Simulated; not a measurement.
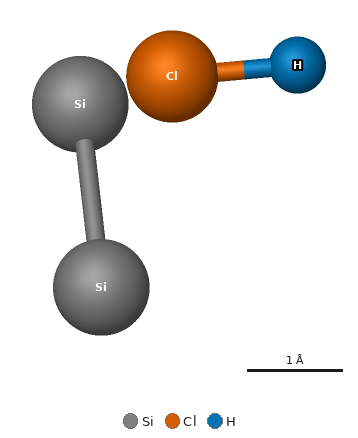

The input geometry (ball-and-stick view, seen at a tilt). Bond lengths as drawn: Cl–H 1.32 Å and Si–Si 2.28 Å.

## Run report: Si2HCl, geometry relaxation

The run: geometry relaxation of Si2HCl. Method and program: RKS PBE0-D4/def2-TZVP.

Figures and captions count atoms from 1; the log counts them from 0 in places.

Input file:
```yaml
crystal:
  periodic: [false, false, false]
  atoms:
    - {symbol: Si, position_ang: [1.001124, 0.390498, 1.448562]}
    - {symbol: Si, position_ang: [0.569856, -1.628795, 0.472700]}
    - {symbol: Cl, position_ang: [-0.093858, 0.500637, -0.967842]}
    - {symbol: H, position_ang: [-1.394310, 0.726181, -0.859783]}
basis:
  gaussian: {orbitals: def2-TZVP}
hamiltonian: {xc: pbe0, dispersion: d4}
relax: {f_tol: 0.005, max_steps: 200}
```

Command:
```bash
dft run in.yaml --threads 2 --pin off --events-out ev --progress --plain --max-ram 4352MiB
```

The program's output:
```
Functional definition: PBE0
  name "PBE0"
  cite "Adamo & Barone, J. Chem. Phys. 110, 6158 (1999) doi:10.1063/1.478522"
  cite "Perdew, Burke & Ernzerhof, Phys. Rev. Lett. 77, 3865 (1996) doi:10.1103/PhysRevLett.77.3865"
  parent pbe
  parameter a = 0.25
  parameter kappa = 0.804
  parameter beta = 0.06672455060314922
  exchange = (1 - a)*pbe_x(kappa = kappa, mu = beta*pi^2/3) + a*exact_x
  correlation = pbe_c(beta = beta)
848 factors; their error is unknown
mean field evaluation 1: about -28279.1271 eV, gradient 1.5e1 eV
mean field evaluation 2: about -28279.0420 eV, gradient 1.7e1 eV
mean field evaluation 4: about -28280.1040 eV, gradient 1.1e0 eV
mean field evaluation 8: about -28280.2100 eV, gradient 2.2e-2 eV
mean field evaluation 16: about -28280.2100 eV, gradient 5.4e-5 eV
mean field -28280.21002893 eV, -1039.2785495485 hartree, gradient 5.4e-5 eV, S^2 0.000000; 0 other end points of the search recorded, 0 dependent functions left out
the calculation of the forces begins
reference -28280.21005221 eV, -1039.2785504039 hartree; 23, 23 occupied and 94, 94 virtual orbitals, 848 factors
relax step   1: F+E_penalty+E_count = -28280.32858109 eV  Δ(F+E_penalty+E_count) = +0.000e0 eV  max|allowed force component| = 7.402e-1 eV/Å  Δτ_max = 0.0000 Å  (29 SCF iters, accepted)
these checks for a lower state are left out or cut short: starts, cluster_reference, orbital_swaps, neighbouring_geometries, increment
848 factors; their error is unknown
mean field -28280.24031843 eV, -1039.2796626669 hartree, gradient 1.1e-5 eV, S^2 0.000000; 0 other end points of the search recorded, 0 dependent functions left out
the calculation of the forces begins
reference -28280.24034150 eV, -1039.2796635148 hartree; 23, 23 occupied and 94, 94 virtual orbitals, 848 factors
relax step   2: F+E_penalty+E_count = -28280.35844839 eV  Δ(F+E_penalty+E_count) = -2.987e-2 eV  max|allowed force component| = 3.776e-1 eV/Å  Δτ_max = 0.0768 Å  (33 SCF iters, accepted)
these checks for a lower state are left out or cut short: starts, cluster_reference, orbital_swaps, neighbouring_geometries, increment
848 factors; their error is unknown
mean field -28280.24924643 eV, -1039.2799907649 hartree, gradient 1.5e-5 eV, S^2 0.000000; 0 other end points of the search recorded, 0 dependent functions left out
the calculation of the forces begins
reference -28280.24926946 eV, -1039.2799916111 hartree; 23, 23 occupied and 94, 94 virtual orbitals, 848 factors
relax step   3: F+E_penalty+E_count = -28280.36699477 eV  Δ(F+E_penalty+E_count) = -8.546e-3 eV  max|allowed force component| = 9.770e-2 eV/Å  Δτ_max = 0.0352 Å  (33 SCF iters, accepted)
these checks for a lower state are left out or cut short: starts, cluster_reference, orbital_swaps, neighbouring_geometries, increment
848 factors; their error is unknown
mean field evaluation 32: about -28280.1476 eV, gradient 1.3e-2 eV
mean field -28280.25070585 eV, -1039.2800443975 hartree, gradient 2.1e-5 eV, S^2 0.000000; 0 other end points of the search recorded, 0 dependent functions left out
the calculation of the forces begins
reference -28280.25072888 eV, -1039.2800452439 hartree; 23, 23 occupied and 94, 94 virtual orbitals, 848 factors
relax step   4: F+E_penalty+E_count = -28280.36834140 eV  Δ(F+E_penalty+E_count) = -1.347e-3 eV  max|allowed force component| = 4.249e-2 eV/Å  Δτ_max = 0.0261 Å  (32 SCF iters, accepted)
these checks for a lower state are left out or cut short: starts, cluster_reference, orbital_swaps, neighbouring_geometries, increment
848 factors; their error is unknown
mean field -28280.25085673 eV, -1039.2800499422 hartree, gradient 2.3e-5 eV, S^2 0.000000; 0 other end points of the search recorded, 0 dependent functions left out
the calculation of the forces begins
reference -28280.25087976 eV, -1039.2800507887 hartree; 23, 23 occupied and 94, 94 virtual orbitals, 848 factors
relax step   5: F+E_penalty+E_count = -28280.36848387 eV  Δ(F+E_penalty+E_count) = -1.425e-4 eV  max|allowed force component| = 4.650e-3 eV/Å  Δτ_max = 0.0042 Å  (32 SCF iters, accepted)
```

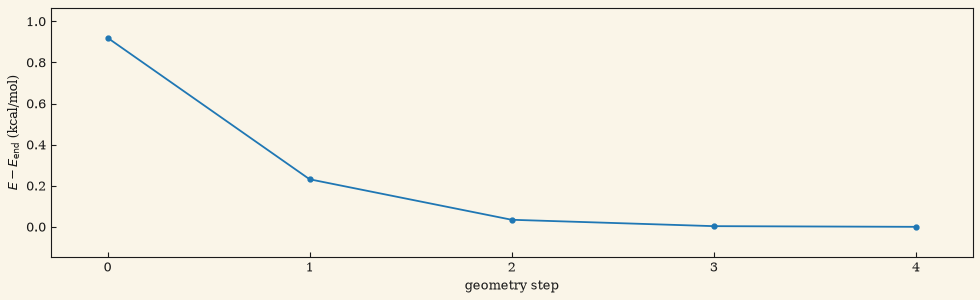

Progress of the relaxation, step by step (the first geometry is step 0 here and step 1 in the log).

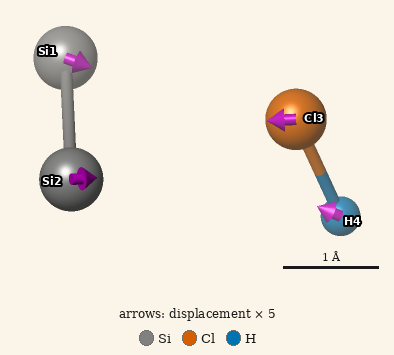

The starting structure with the displacements as pink arrows, magnified 5 times (ball-and-stick view, seen at a tilt). The two geometries are laid on each other by the best rigid fit. Cl3 moves most after the best rigid fit: 0.062 Å. By element the largest moves are Cl 0.062 Å, Si 0.061 Å, H 0.056 Å. Distances before and after: Si1–Si2 2.284 → 2.240 Å, Cl3–H4 1.324 → 1.301 Å. The energy falls by 0.92 kcal/mol in 4 geometry steps. The largest force component goes from 0.74 to 0.0046 eV/Å. (Atoms are counted from 1 in the order of the input.)

```
848 factors; their error is unknown
mean field -28280.25085673 eV, -1039.2800499422 hartree, gradient 2.2e-5 eV, S^2 0.000000; 1 other end points of the search recorded, 0 dependent functions left out
the calculation of the forces begins
reference -28280.25087976 eV, -1039.2800507887 hartree; 23, 23 occupied and 94, 94 virtual orbitals, 848 factors
Total energy: -28280.36850690 eV, -1039.2843735063 hartree
Atom 0 at     0.966577     0.397154     1.398817 Å, force     0.000513     0.004650     0.001720 eV/Å
Atom 1 at     0.543565    -1.583414     0.441663 Å, force    -0.001352    -0.004086    -0.002508 eV/Å
Atom 2 at    -0.074753     0.471832    -0.916664 Å, force     0.000091    -0.000096     0.000144 eV/Å
Atom 3 at    -1.352576     0.702949    -0.830179 Å, force     0.000747    -0.000468     0.000645 eV/Å
Dipole moment:    -0.422859     0.240070    -0.309883 e Å
```

Trajectory as extended XYZ (Å, eV, eV/Å), 5 frames, from step=1 to step=5:
```
4
Properties=species:S:1:pos:R:3:forces:R:3 step=1 energy=-28280.32858
Si    1.0011    0.3905    1.4486   -0.1617  -0.4103  -0.3466
Si    0.5699   -1.6288    0.4727    0.0428   0.5471   0.1161
Cl   -0.0939    0.5006   -0.9678   -0.6213   0.0015   0.2716
H    -1.3943    0.7262   -0.8598    0.7402  -0.1383  -0.0410
4
Properties=species:S:1:pos:R:3:forces:R:3 step=2 energy=-28280.35845
Si    0.9659    0.3955    1.4140   -0.0299  -0.0872  -0.1134
Si    0.5410   -1.5937    0.4527    0.0196   0.1448  -0.0013
Cl   -0.0698    0.4958   -0.9685   -0.3673  -0.0285   0.2212
H    -1.3542    0.6909   -0.8045    0.3776  -0.0292  -0.1065
4
Properties=species:S:1:pos:R:3:forces:R:3 step=3 energy=-28280.36700
Si    0.9648    0.3923    1.4023    0.0149   0.0977   0.0171
Si    0.5430   -1.5827    0.4478   -0.0215  -0.0729  -0.0654
Cl   -0.0734    0.4812   -0.9366   -0.0710  -0.0221   0.0772
H    -1.3516    0.6977   -0.8198    0.0776  -0.0026  -0.0288
4
Properties=species:S:1:pos:R:3:forces:R:3 step=4 energy=-28280.36834
Si    0.9655    0.3999    1.3973   -0.0038  -0.0425  -0.0093
Si    0.5419   -1.5835    0.4388    0.0122   0.0322   0.0268
Cl   -0.0737    0.4699   -0.9131    0.0215   0.0045  -0.0189
H    -1.3509    0.7022   -0.8293   -0.0299   0.0057   0.0014
4
Properties=species:S:1:pos:R:3:forces:R:3 step=5 energy=-28280.36848
Si    0.9666    0.3972    1.3988    0.0005   0.0046   0.0017
Si    0.5436   -1.5834    0.4417   -0.0014  -0.0041  -0.0025
Cl   -0.0748    0.4718   -0.9167    0.0001  -0.0001   0.0001
H    -1.3526    0.7029   -0.8302    0.0007  -0.0005   0.0006
```

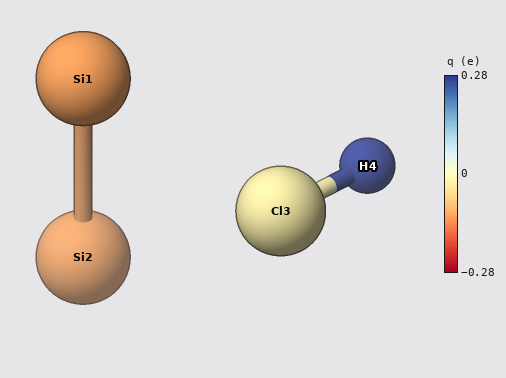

Mulliken charges, as the colour of each atom (ball-and-stick view, seen at an oblique angle; atoms are numbered from 1 in the order of the input). By element: Si −0.12, Cl −0.02 and H +0.27 e.

Summary:

| quantity | value |
| --- | --- |
| outcome | converged |
| total energy | −28280.3685 eV |
| mean-field energy | −28280.2509 eV |
| dispersion energy | −0.1176 eV |
| SCF solution under orbital rotations | stable |
| largest force (length of the vector) at the end | 0.005 eV/Å |
| dipole moment | 2.77 D |
| hardware | 2 threads of Arm Neoverse V2, 23 GiB of memory available, shared host |
| wall time | 9.5 s (CPU time 18 s) |
| peak memory | 0.21 GiB |
